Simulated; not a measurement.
## SiC (P6_3mc): V_C (site 1), q = −2

One charge state (−2) of a vacancy in SiC (P6_3mc), run in a cell of 108 host atoms with 1 C taken out.

Calculated with an electronic-structure code; plane-wave PAW DFT, r2SCAN and PBEsol; relaxation and single points of a defect supercell at fixed charge in a uniform background.

## 1. Set-up

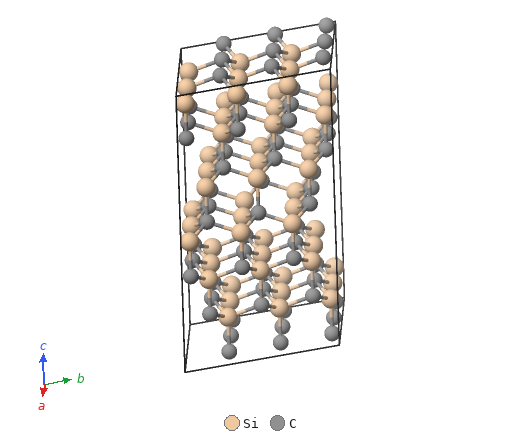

Start, viewed slightly off an axis; silicon light orange, carbon grey. Bonds to atoms that aren't drawn are left out. Some periodic images of atoms are drawn too.

The cell holds 107 atoms: 54 Si and 53 C. Its edges and angles: a = 9.236 Å, b = 9.236 Å, c = 15.108 Å, α = 90.0°, β = 90.0°, γ = 120.0°. It derives from SiC (space group P6_3mc). Nearest the centre at fractional (0.556, 0.444, 0.542): Si88 at 1.89 Å, Si53 at 1.89 Å, Si100 at 1.89 Å, Si51 at 1.89 Å, C47 at 3.08 Å, C94 at 3.08 Å, C106 at 3.08 Å, C11 at 3.08 Å. The cell carries charge −2.

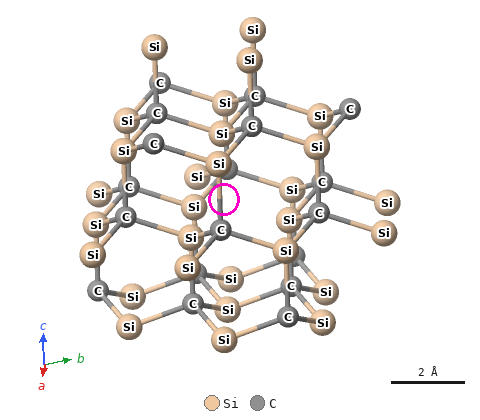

The atoms within 5 Å of the centre. A ring marks the centre wherever it is empty.

Known beforehand: the electronic dielectric constant, (7.09, 7.09, 7.35), and the static one, (10.43, 10.43, 10.95), computed on the host (DFPT, PBEsol, on the r2SCAN cell), and a cell off the functional's own equilibrium shifts the ionic part.

The cell's shortest repeat is 9.2 Å.

Spin is on, and the cell's moment is fixed at 2 μB.

## 2. Relaxation, r2SCAN

Random displacements of about 0.05 Å break the site symmetry at the start, so that the relaxation can reach a distorted minimum if there is one. Forces are taken at one point at (¼, ¼, ¼). The cell holds 2 electrons more than the neutral one, with a uniform background that keeps it neutral on the whole. The moment is locked at 2 μB to get this spin state; other moments, where tried, are runs of their own.

The input, qm2_M2.relax/input.yaml:

```yaml
crystal:
  lattice:
    - [3.07866498, 0.0, 0.0]
    - [-1.53933249, 2.66620208, 0.0]
    - [0.0, 0.0, 15.1078644]
  atoms:
    - { symbol: Si, position: [0.33333333, 0.66666667, 0.8329854] }
    - { symbol: Si, position: [0.66666667, 0.33333333, 0.3329854] }
    - { symbol: Si, position: [0.66666667, 0.33333333, 0.66650102] }
    - { symbol: Si, position: [0.33333333, 0.66666667, 0.16650102] }
    - { symbol: Si, position: [0.0, 0.0, 0.49972248] }
    - { symbol: Si, position: [0.0, 0.0, 0.99972248] }
    - { symbol: C, position: [0.0, 0.0, 0.87436694] }
    - { symbol: C, position: [0.0, 0.0, 0.37436694] }
    - { symbol: C, position: [0.33333333, 0.66666667, 0.70799668] }
    - { symbol: C, position: [0.66666667, 0.33333333, 0.20799668] }
    - { symbol: C, position: [0.66666667, 0.33333333, 0.54152848] }
    - { symbol: C, position: [0.33333333, 0.66666667, 0.04152848] }
  supercell: [3, 3, 1]
  defects: [{ vacancy: 58 }]
total_charge: -2
basis:
  ecutwfc: 500
  xc_grid: 2
hamiltonian:
  xc: r2scan
  pseudopotentials: { kind: paw, paw: { folder: soft_1 } }
kpoints:
  mp_grid: { grid: [1, 1, 1], shift: [0.25, 0.25, 0.25] }
magnetization:
  spin_polarized: true
  initial_magnetization: 2
  spin_locking: { lock_magnetization: hard }
scf:
  occupations: { method: fixed }
  max_iter: 60
output:
  forces: true
  charged_corrections:
    epsilon: [7.09, 7.09, 7.35]
    static_epsilon: [10.43, 10.43, 10.95]
relax:
  f_tol: 0.02
  max_steps: 80
  random_displacement: { amplitude: 0.05, seed: 7301 }
checkpoint:
  write: "../qm2_M2.relax.run"
  compress: false
  write_wavefunctions: true
  write_every: 100000
```

On the command line:

```console
> dft run input.yaml --threads 4 --pin off --max-ram 15073MiB --backend cpu --events-out ev --progress --plain --runs-dir out
```

Numbers of over 12 decimals in the logs are rounded to 6 here.

The log of the run:

```text
[... repeated set-up lines and file paths are left out, and long positions are rounded to six places ...]
Warning: This run holds its total moment fixed (magnetization.spin_locking.lock_magnetization: hard) and mixes its density by anderson or broyden (scf.mixing.algorithm, typed or taken by auto). [...]
Engine: dft, aarch64-unknown-linux-gnu
Pseudopotentials: kind: paw
Pseudopotential: Si, paw, valence charge 4, recommended cutoff 500 eV (meta_gga), soft_1/Si.paw
Pseudopotential: C, paw, valence charge 4, recommended cutoff 500 eV (meta_gga), soft_1/C.paw
Functional definition: r2SCAN
  parameter k0 = 0.174
  parameter k1 = 0.065
  parameter a1 = 4.9479
  exchange = r2scan_x(k0 = k0, k1 = k1, a1 = a1)
  correlation = r2scan_c
Crystal: 107 atoms, lattice volume = 1116.095 Å³
Basis set: ecut = 500 eV, 28399 PW (Γ), exchange–correlation on 144×144×240 points (8 copies of the dense FFT grid, shifted against one another)
Bands: 323, of which v1, the nominal top of the filled ones, is band 215 counted from 1 (214 counted from 0)
Symmetry: 1 space group operations
k-points: 1
Non-local potential: Si, projectors of the file, l = 0: 2, l = 1: 2, l = 2: 1
Non-local potential: C, projectors of the file, l = 0: 2, l = 1: 2, l = 2: 1
PAW form: soft (Blöchl's): semilocal exchange-correlation on the pseudo side does not see the compensation charge
PAW frozen core: Si, regenerated for the run's functional (the file was generated under x = pbe(κ = 0.804, μ = 0.219515), c = pbe(β = 0.066725))
PAW frozen core: C, regenerated for the run's functional (the file was generated under x = pbe(κ = 0.804, μ = 0.219515), c = pbe(β = 0.066725))
PAW one-centre angular grid: Si, 302 points (default); XC on 160 Gauss nodes
PAW one-centre angular grid: C, 302 points (default); XC on 219 of its mesh's 2255 points in the sphere
Initial density: superposition of atomic densities (chi_scale 0.1, normalization cell)
Starting moments: Σ|m| = 2 μB on 107 of 107 sites
Initial wavefunctions: pseudopotential atomic-orbital guess
Functional: x = r2scan, c = r2scan; τ floored in thin density (d = 2e-4 eV/Å³)
SCF iter   1: F=—  HF=-47920.457654 eV  |F-HF|=—  |Δ(HF+E_count)|=         —  Δρ=7.06e-2 (↑6.97e-2 ↓7.06e-2)  dr2=2.73e2  dr2_τ=7.28e0  dr2_m=6.21e-2  M=2.000 μB ∫|m|=2.001 μB  β_m=1.20  ethr=3.10e-3  ⟨swp⟩=5.0  Hψ=2211  notcnv=0  defer=208
preconditioner: auto → Resta (q_TF=auto, 2.327 Å⁻¹)  ε∞=3.8  [insulator: Δε(μ)=0.268 eV  Ē_g=13.658 eV  n_scr=244 (ndim 8)  ℏωp=23.0 eV  f_vac=0.000  ε∞_Penn≈3.8]
spin=Collinear: Resta preconditioning applied to the charge; magnetization (m = ρ↑ − ρ↓) channel mixes plain (no charge-response kernel on spin).
SCF iter   2: F=—  HF=-47867.495036 eV  |F-HF|=—  |Δ(HF+E_count)|=    5.30e1  Δρ=4.08e-2 (↑4.08e-2 ↓4.07e-2)  dr2=8.89e1  dr2_τ=3.68e-1  dr2_m=3.57e-3  M=2.000 μB ∫|m|=2.129 μB  β_m=1.20  ethr=3.10e-3  ⟨swp⟩=3.0  Hψ=1107  notcnv=0  defer=211  κ⁻¹=1.0e0(r=1)
SCF iter   3: F=—  HF=-47851.161574 eV  |F-HF|=—  |Δ(HF+E_count)|=    1.63e1  Δρ=1.55e-2 (↑1.54e-2 ↓1.55e-2)  dr2=7.57e0  dr2_τ=3.37e-2  dr2_m=4.40e-3  M=2.000 μB ∫|m|=2.498 μB  β_m=1.20  ethr=3.10e-3  ⟨swp⟩=3.0  Hψ=997  notcnv=0  defer=212  κ⁻¹=6.6e-2(r=2)
SCF iter   4: F=—  HF=-47851.864124 eV  |F-HF|=—  |Δ(HF+E_count)|=   7.03e-1  Δρ=1.05e-2 (↑1.05e-2 ↓1.04e-2)  dr2=2.79e0  dr2_τ=1.48e-2  dr2_m=5.75e-4  M=2.000 μB ∫|m|=2.674 μB  β_m=1.20  ethr=1.76e-3  ⟨swp⟩=3.0  Hψ=878  notcnv=0  defer=212  κ⁻¹=7.5e-3(r=3)
SCF iter   5: F=—  HF=-47852.257956 eV  |F-HF|=—  |Δ(HF+E_count)|=   3.94e-1  Δρ=4.13e-3 (↑4.07e-3 ↓4.13e-3)  dr2=4.60e-1  dr2_τ=2.66e-3  dr2_m=3.39e-4  M=2.000 μB ∫|m|=2.881 μB  β_m=1.20  ethr=6.48e-4  ⟨swp⟩=2.0  Hψ=557  notcnv=0  defer=212  κ⁻¹=3.0e-3(r=4)
SCF iter   6: F=—  HF=-47852.352025 eV  |F-HF|=—  |Δ(HF+E_count)|=   9.41e-2  Δρ=8.52e-4 (↑8.23e-4 ↓8.52e-4)  dr2=2.24e-2  dr2_τ=1.59e-4  dr2_m=7.46e-5  M=2.000 μB ∫|m|=2.978 μB  β_m=1.20  ethr=1.07e-4  ⟨swp⟩=3.5  Hψ=877  notcnv=0  defer=212  κ⁻¹=4.1e-5(r=5)
SCF iter   7: F=—  HF=-47852.354770 eV  |F-HF|=—  |Δ(HF+E_count)|=   2.74e-3  Δρ=4.03e-4 (↑4.03e-4 ↓3.76e-4)  dr2=6.88e-3  dr2_τ=2.96e-5  dr2_m=7.99e-5  M=2.000 μB ∫|m|=2.903 μB  β_m=1.20  ethr=5.22e-6  ⟨swp⟩=2.5  Hψ=768  notcnv=0  defer=212  κ⁻¹=1.8e-5(r=6)
SCF iter   8: F=—  HF=-47852.355553 eV  |F-HF|=—  |Δ(HF+E_count)|=   7.83e-4  Δρ=2.06e-4 (↑1.98e-4 ↓2.06e-4)  dr2=1.70e-3  dr2_τ=6.09e-6  dr2_m=9.80e-6  M=2.000 μB ∫|m|=2.880 μB  β_m=1.20  ethr=1.60e-6  ⟨swp⟩=3.0  Hψ=1078  notcnv=0  defer=212  κ⁻¹=2.9e-6(r=7)
SCF iter   9: F=—  HF=-47852.355908 eV  |F-HF|=—  |Δ(HF+E_count)|=   3.55e-4  Δρ=8.94e-5 (↑8.94e-5 ↓8.54e-5)  dr2=4.47e-4  dr2_τ=1.58e-6  dr2_m=7.48e-6  M=2.000 μB ∫|m|=2.886 μB  β_m=1.20  ethr=3.95e-7  ⟨swp⟩=2.5  Hψ=759  notcnv=0  defer=212  κ⁻¹=1.2e-6(r=8)
SCF iter  10: F=—  HF=-47852.356026 eV  |F-HF|=—  |Δ(HF+E_count)|=   1.18e-4  Δρ=2.80e-5 (↑2.54e-5 ↓2.80e-5)  dr2=8.05e-5  dr2_τ=1.44e-7  dr2_m=1.28e-6  M=2.000 μB ∫|m|=2.891 μB  β_m=1.20  ethr=1.04e-7  ⟨swp⟩=2.0  Hψ=752  notcnv=0  defer=212  κ⁻¹=4.2e-7(r=8)
SCF iter  11: F=—  HF=-47852.356031 eV  |F-HF|=—  |Δ(HF+E_count)|=   4.83e-6  Δρ=1.54e-5 (↑1.52e-5 ↓1.54e-5)  dr2=1.00e-5  dr2_τ=3.76e-8  dr2_m=1.75e-7  M=2.000 μB ∫|m|=2.894 μB  β_m=1.20  ethr=2.33e-9  ⟨swp⟩=3.0  Hψ=2139  notcnv=0  κ⁻¹=1.4e-6(r=8)
SCF iter  12: F=—  HF=-47852.356032 eV  |F-HF|=—  |Δ(HF+E_count)|=   4.92e-7  Δρ=9.12e-6 (↑7.79e-6 ↓9.12e-6)  dr2=4.69e-6  dr2_τ=1.36e-8  dr2_m=6.04e-8  M=2.000 μB ∫|m|=2.897 μB  β_m=1.20  ethr=2.33e-9  ⟨swp⟩=4.0  Hψ=1512  notcnv=0  κ⁻¹=5.7e-7(r=8)
SCF iter  13: F=-47852.356032 eV  HF=-47852.356032 eV  |F-HF|=1.76e-8  |Δ(HF+E_count)|=   3.19e-8  Δρ=5.23e-6 (↑4.91e-6 ↓5.23e-6)  dr2=1.06e-6  dr2_τ=4.08e-9  dr2_m=4.28e-9  M=2.000 μB ∫|m|=2.898 μB  ethr=1.09e-9  ⟨swp⟩=4.0  Hψ=1409  notcnv=0
SCF 1 converged in 13 iterations: F = -47852.356032 eV  dr2 = 1.06e-6
  greatest PAW one-centre occupation: 0.673 electrons in one spin orbital (limit 2), on the C atom at site 69 (counted from 0), in its partial waves of l = 0
relax step   1: F+E_penalty+E_count = -47852.35603161 eV  Δ(F+E_penalty+E_count) = +0.000e0 eV  max|allowed force component| = 2.265e0 eV/Å  Δτ_max = 0.0000 Å  (13 SCF iters, dr2 threshold 1.00e-5 eV, accepted)
[... the SCF cycles and remarks between the steps are left out from here to the last step ...]
relax step   2: F+E_penalty+E_count = -47855.33185250 eV  Δ(F+E_penalty+E_count) = -2.976e0 eV  max|allowed force component| = 1.272e0 eV/Å  Δτ_max = 0.1000 Å  (8 SCF iters, dr2 threshold 1.00e-4 eV, accepted)
[...]
SCF iter   2: F=—  HF=-47856.663741 eV  |F-HF|=—  |Δ(HF+E_count)|=   2.74e-5  Δρ=5.41e-5 (↑5.41e-5 ↓5.36e-5)  dr2=1.25e-4  dr2_τ=1.28e-7  dr2_m=1.27e-7  M=2.000 μB ∫|m|=2.205 μB  β_m=1.20  ethr=5.43e-8  ⟨swp⟩=2.0  Hψ=983  notcnv=0  defer=211  κ⁻¹=1.0e0(r=1)
SCF iter   3: F=—  HF=-47856.663747 eV  |F-HF|=—  |Δ(HF+E_count)|=   5.94e-6  Δρ=2.45e-5 (↑2.40e-5 ↓2.45e-5)  dr2=2.36e-5  dr2_τ=4.87e-8  dr2_m=5.30e-8  M=2.000 μB ∫|m|=2.205 μB  β_m=1.20  ethr=2.90e-8  ⟨swp⟩=2.0  Hψ=768  notcnv=0  defer=204  κ⁻¹=2.9e-1(r=2)
SCF iter   4: F=—  HF=-47856.663258 eV  |F-HF|=—  |Δ(HF+E_count)|=   4.89e-4  Δρ=8.66e-6 (↑8.30e-6 ↓8.66e-6)  dr2=2.70e-6  dr2_τ=8.54e-9  dr2_m=3.47e-8  M=2.000 μB ∫|m|=2.205 μB  β_m=1.20  ethr=5.48e-9  ⟨swp⟩=2.0  Hψ=775  notcnv=0  defer=204  κ⁻¹=9.8e-3(r=3)
SCF iter   5: F=—  HF=-47856.663259 eV  |F-HF|=—  |Δ(HF+E_count)|=   7.39e-7  Δρ=3.76e-6 (↑3.64e-6 ↓3.76e-6)  dr2=3.84e-7  dr2_τ=1.92e-9  dr2_m=5.97e-9  M=2.000 μB ∫|m|=2.205 μB  β_m=1.20  ethr=6.28e-10  ⟨swp⟩=2.5  Hψ=861  notcnv=0  defer=204  κ⁻¹=1.1e-3(r=4)
SCF iter   6: F=—  HF=-47856.663259 eV  |F-HF|=—  |Δ(HF+E_count)|=   1.26e-7  Δρ=1.94e-6 (↑1.90e-6 ↓1.94e-6)  dr2=1.05e-7  dr2_τ=5.07e-10  dr2_m=1.85e-9  M=2.000 μB ∫|m|=2.205 μB  β_m=1.20  ethr=2.33e-11  ⟨swp⟩=4.0  Hψ=1833  notcnv=0  κ⁻¹=5.6e-4(r=5)
SCF iter   7: F=-47856.663259 eV  HF=-47856.663259 eV  |F-HF|=4.10e-9  |Δ(HF+E_count)|=   4.08e-8  Δρ=6.40e-7 (↑6.32e-7 ↓6.40e-7)  dr2=1.38e-8  dr2_τ=7.27e-11  dr2_m=3.51e-10  M=2.000 μB ∫|m|=2.205 μB  ethr=2.33e-11  ⟨swp⟩=4.0  Hψ=1519  notcnv=0
SCF 10 converged in 7 iterations: F = -47856.663259 eV  dr2 = 1.38e-8
relax step  10: F+E_penalty+E_count = -47856.66325883 eV  Δ(F+E_penalty+E_count) = -4.578e-4 eV  max|allowed force component| = 1.361e-2 eV/Å  Δτ_max = 0.0036 Å  (7 SCF iters, accepted)
NSCF: frozen V_eff on 1 k-points
the band table was solved once a step of the walk had ended and its energy, with any forces and stress, was formed, with the checks that follow a solve (3395 applications of the Hamiltonian). They found nothing against the state; [...]
iter 1 solved again at ethr=3.21e-12 eV; its pass at ethr=3.10e-3 eV (dr2=1.38e-8 eV) is discarded
SCF iter   1: F=—  HF=-47856.663259 eV  |F-HF|=—  |Δ(HF+E_count)|=         —  Δρ=6.40e-7 (↑6.31e-7 ↓6.40e-7)  dr2=1.38e-8  dr2_τ=7.27e-11  dr2_m=3.50e-10  M=2.000 μB ∫|m|=2.205 μB  β_m=1.20  ethr=3.21e-12  ⟨swp⟩=1.0  Hψ=1796  notcnv=0
SCF iter   2: F=-47856.663259 eV  HF=-47856.663259 eV  |F-HF|=3.00e-9  |Δ(HF+E_count)|=   4.59e-9  Δρ=4.49e-7 (↑4.48e-7 ↓4.49e-7)  dr2=6.54e-9  dr2_τ=3.25e-11  dr2_m=2.85e-11  M=2.000 μB ∫|m|=2.205 μB  ethr=3.20e-12  ⟨swp⟩=3.5  Hψ=1100  notcnv=0
SCF 11 converged in 2 iterations: F = -47856.663259 eV  dr2 = 6.54e-9
NSCF: frozen V_eff on 1 k-points
the band table was solved once a step of the walk had ended and its energy, with any forces and stress, was formed, with the checks that follow a solve (2095 applications of the Hamiltonian). They found nothing against the state; [...]
SCF converged after 2 iterations
Stability not checked: this state was not tested for a lower state beside it, because the mixer in use, unlike msr1, does not test its closes by its own steps (another_mixer; see scf.mixing.algorithm and scf.lower_state_search)
Magnetization: 2.0000 μB (216.0000 up, 214.0000 down)
Absolute magnetization: 2.2112 μB (∫|ρ↑−ρ↓|, with the PAW one-centre terms)
Spin contamination: 0.0182 ħ² per cell (⟨S²⟩ above its minimum at these occupations)
Per-site moments (μB) at R_I (Å): [(8.818876688156983e-5, 0.774200), (0.000914929, 0.767847), (0.000425891, 0.772681), [... 104 left out ...]
Free energy (F): -47856.663259 eV
Harris-Foulkes:  -47856.663259 eV  (|F-HF|=3.00e-9)
Internal energy: -47856.663259 eV  (E = F + TS)
E sigma→0 (E₀):  -47856.663259 eV
Fermi energy:    11.215952 (↑ 11.215952, ↓ 10.903137) eV
--- Per-component energies (eV) ---
  E_band       = 1351.967080
  E_kinetic    = 7141.286552
  E_local      = -5111.229949  (includes V_loc(G=0)·N_el)
  E_nonlocal   = 2362.540473
  E_hartree    = 1741.950837
  E_xc         = -5447.521635
  E_vxc        = -6321.892553  (∫ρ·V_xc dr)
  E_paw        = -33372.900902  (= ΣΔE_a)
  E_vpaw       = -496.925582  (= ΣTr[D̂ρ^β])
  E_aug_tail   = 0.000804  (compensation charges beyond the density's cutoff)
  E_vtau       = 294.285600  (kinetic-family band-sum trace: ∫τ·v_τ [+ j·A + Jᵃ·Aᵃ] dr)
  E_ewald      = -15165.349036
  E_core_change = -5.440403  (= ΣΔE_core)
  E_smearing   = -0.000000  (= −TS)
  E_closure    = -0.000000  (closes the sum)
  E_deformation_potential = -35.943400  (in the stress; not in F)
  Σ components = -47856.663259   (vs F -47856.663259, Δ=0.00e0)
--- Forces (eV/Å), atoms counted from 1 ---
  atom   1  Si    -0.00092377     0.00106606    -0.00139628
  atom   2  Si    -0.00051752    -0.00078865     0.00248113
  [... 8 atoms left out ...]
  atom  11  C     -0.00208815    -0.00313039    -0.00074588
  [... 11 atoms left out ...]
  atom  23  C     -0.00515421    -0.00195092    -0.00101700
  [... 23 atoms left out ...]
  atom  47  C     -0.00454317     0.00438726    -0.00063048
  [... 3 atoms left out ...]
  atom  51  Si    -0.00689370    -0.00395775     0.00258127
  [... 1 atom left out ...]
  atom  53  Si     0.00173557     0.00370373     0.00472360
  [... 16 atoms left out ...]
  atom  70  C     -0.00340477     0.00085547     0.00098966
  [... 17 atoms left out ...]
  atom  88  Si     0.00859309     0.00763640    -0.00444610
  [... 5 atoms left out ...]
  atom  94  C     -0.00544562    -0.00456240    -0.00324522
  [... 5 atoms left out ...]
  atom 100  Si     0.00359855    -0.01362064     0.00239011
  [... 5 atoms left out ...]
  atom 106  C      0.00124760     0.00564308    -0.00064851
  [... 1 atom left out ...]
  max |Σ_I F_I| component: 6.94e-2 eV/Å
--- Charged-cell corrections in eV (Makov–Payne, q = -2.000 e, ε = [10.430, 10.430, 10.950]) ---
  F (periodic)     = -47856.663259  (uncorrected; the corrections below are reported, never added to it)
  E_corr1          = +0.666091  (monopole, q²α_M/2ε̄L, of the cell on which ε is isotropic)
  F Makov-Payne    = -47855.997168  (F + E_corr1; no measured alignment; for a localised charge, not one spread in a band: unchecked)
  no potential alignment in this run, which stands beside a crystal: run the host's input off dft write-host-input, and read the two finished runs by dft place-levels (neither reads a slab, a wire or a sheet, whose cell leaves a vacuum)
--- Band table (eV) ---
  k-point 0 ↑: bands = ["-6.5944", "-6.1887", "-6.1200", "-6.0893", [... 315 left out ...] "17.9944", "18.0396", "18.0638", "18.0884"]
  k-point 0 ↓: bands = ["-6.5885", "-6.1733", "-6.1145", "-6.0826", [... 315 left out ...] "18.0111", "18.0610", "18.0928", "18.1286"]
--- Relaxed structure (10 steps of the walk, 9 accepted, 0 SCFs on fresh bases) ---
  F+E_penalty+E_count = -47856.66325883 eV   max|allowed force component| = 1.361e-2 eV/Å
  atoms:
    - { symbol: Si, position: [0.112271, 0.222399, 0.832017] }
    - { symbol: Si, position: [0.220311, 0.110539, 0.333769] }
    [... 8 atoms left out ...]
    - { symbol: C, position: [0.219425, 0.107705, 0.540947] }
    [... 11 atoms left out ...]
    - { symbol: C, position: [0.223820, 0.442523, 0.541210] }
    [... 23 atoms left out ...]
    - { symbol: C, position: [0.553487, 0.108745, 0.541191] }
    [... 3 atoms left out ...]
    - { symbol: Si, position: [0.564078, 0.458293, 0.653426] }
    [... 1 atom left out ...]
    - { symbol: Si, position: [0.352264, 0.334406, 0.501105] }
    [... 16 atoms left out ...]
    - { symbol: C, position: [0.554993, 0.779291, 0.542164] }
    [... 17 atoms left out ...]
    - { symbol: Si, position: [0.646658, 0.336918, 0.501996] }
    [... 5 atoms left out ...]
    - { symbol: C, position: [0.884299, 0.443136, 0.541316] }
    [... 5 atoms left out ...]
    - { symbol: Si, position: [0.658547, 0.648961, 0.511197] }
    [... 5 atoms left out ...]
    - { symbol: C, position: [0.890846, 0.780391, 0.542226] }
    [... 1 atom left out ...]
```

Run time: 10 min. Hardware: 4 threads of Arm Neoverse V2, shared host; peak memory 5.2 GiB.

(Continued in part 2 of 2.)

[Logs are printed without paths, hosts, clocks, repeated set-up lines and the standing remarks that a program may print on its own settings, such as how far it seeks lower states.]

[Hosts, paths, dates, database ids (printed as entryN), source tags and the programs' standing remarks are cut or masked in the printed files.]

[A defect's name tells the site on which it was built; relaxed atoms can leave that site.]

[For some hosts the program warned that the k-mesh of the response run may be too coarse for force constants and the static dielectric constant; such warnings are not shown here.]
